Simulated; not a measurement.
Consider InCo3N, space group Pm-3m.

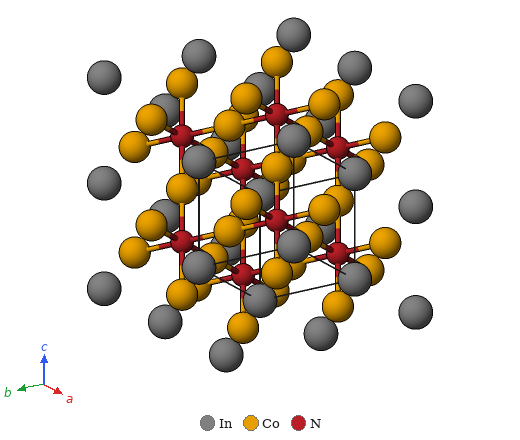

The structure (indium grey, cobalt orange, nitrogen red). 2×2×2 cells are drawn. Some periodic images of atoms are drawn too.

```
In Co N
1.0
     3.82710    0.00000    0.00000
     0.00000    3.82710    0.00000
     0.00000    0.00000    3.82710
In Co N
1 3 1
Direct
  0.00000 0.00000 0.00000
  0.50000 0.50000 0.00000
  0.50000 0.00000 0.50000
  0.00000 0.50000 0.50000
  0.50000 0.50000 0.50000
```

Method: LDA; plane-wave spin-polarised DFT, collinear, default PAW files, self-consistent single point. Settings: cutoff 420 eV, 12×12×12 k-mesh, Fermi-Dirac occupations, smearing width 0.1 eV, initial order ferri ++-, supercell matrix ([1, 0, 0], [0, 1, 0], [0, 0, 1]), start orbitals atoms, PAW set soft 2, starting moments 0 2 2 -2 0 μB. The run is spin-polarised. Functional: LDA. The cell is a computed entry of a database, at its computed volume; whether it is the phase that this substance takes at low temperature was not checked, so the results belong to this structure alone.

Question: Predict the site moment.

The site moments add up to 2.17 μB, near the cell's 2.24 μB; the rest lies between the atoms. Symmetry leaves 3 kinds of site among the 5 atoms, and equivalent atoms carry values of equal size. Of the site moment by atom, the largest in size is 0.711 μB, on Co2.

Site moment by atom:

| atom | site moment (μB) |
| --- | --- |
| In1 | -0.030 |
| Co2 | 0.711 |
| Co3 | 0.711 |
| Co4 | 0.711 |
| N5 | 0.071 |

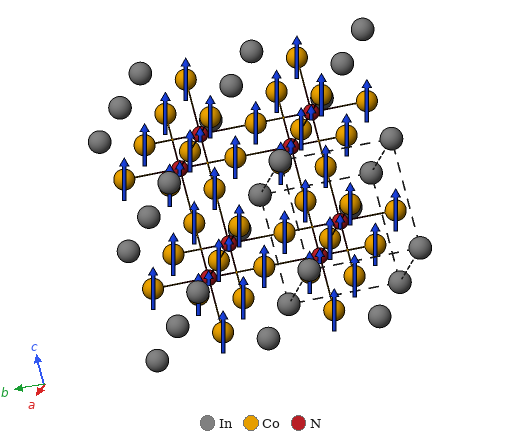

Site moment as arrows, the longest 0.711 μB. Up and down stand for the sign. Arrows give size and sign along the axis of quantisation, drawn up and down the page. Each arrow also spans its atom, so small moments look longer than they are. 2×2×2 cells are drawn.

Cost of the run (SCF, LDA, spin-polarised, InCo3N, 5 atoms, k-mesh 12×12×12, cutoff 420 eV): 20 s of wall time on 4 threads of Intel Xeon Platinum 8488C (Sapphire Rapids), shared host.

[Logs and program files are shortened in this print: banners, set-up blocks, solver, clock and traceback lines can be left out without a mark of their own.]

[Logs are printed without paths, hosts, clocks, repeated set-up lines and the standing remarks that a program may print on its own settings, such as how far it seeks lower states.]

[Hosts, paths, dates, database ids (printed as entryN), source tags and the programs' standing remarks are cut or masked in the printed files.]

[Where a cell is said to come from a database of computed structures, the database is the Materials Project.]
